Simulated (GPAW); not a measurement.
# X-ray absorption near the Se K edge of SnSe₂, by direction of the field

SnSe₂ (space group P3̄m1, No. 164), a = 3.811 Å and c = 6.136 Å. The nearest neighbours of the Se atom in question are three Sn at 2.68 Å. GPAW gave the spectrum, with LDA and dipole transitions into the empty bands. One of the 9 atoms of the repeated cell carries a full core hole. The lines are broadened by a Gaussian of 2.33 eV full width that widens to 3.5 eV at 25 eV.

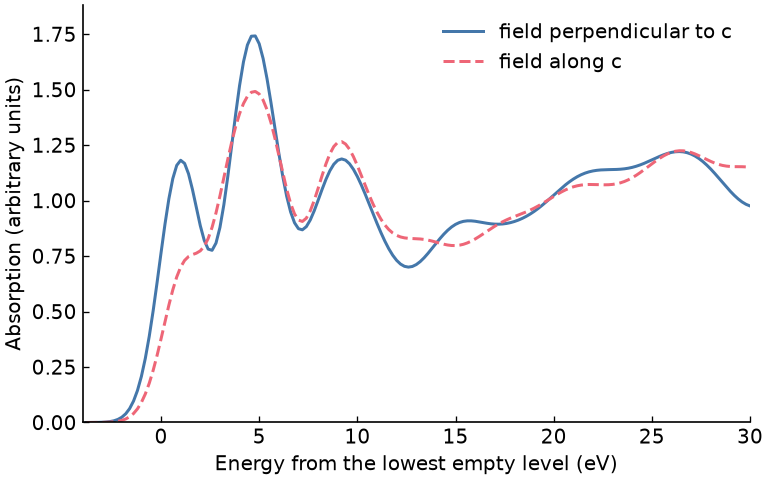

The highest maximum belongs to the field perpendicular to c, at 4.7 eV; the curve for the field along c peaks at 4.7 eV with 85 % of that height. At a K edge the field picks out the empty p states that point along it, so the difference shows how these are oriented. The curves are means over the equivalent atoms of the cell. With holes 6.6 Å apart the shape may not be converged with the size of the cell.

Unless a measurement is named, the values are calculated.

What the underlying runs cost (GPAW, LDA, SnSe2, cutoff 430 eV), all on 4 MPI ranks of Intel Xeon Platinum 8559C (Emerald Rapids), shared host:

| run | atoms | k-mesh | spectrum's k-mesh | empty bands | core hole | wall time |
| --- | --- | --- | --- | --- | --- | --- |
| SCF | 3 | 8×8×4 | – | – | – | 9.2 s |
| core-level spectrum | 9 | 4×4×4 | 4×4×4 | 140 | FCH | 1.8 min |
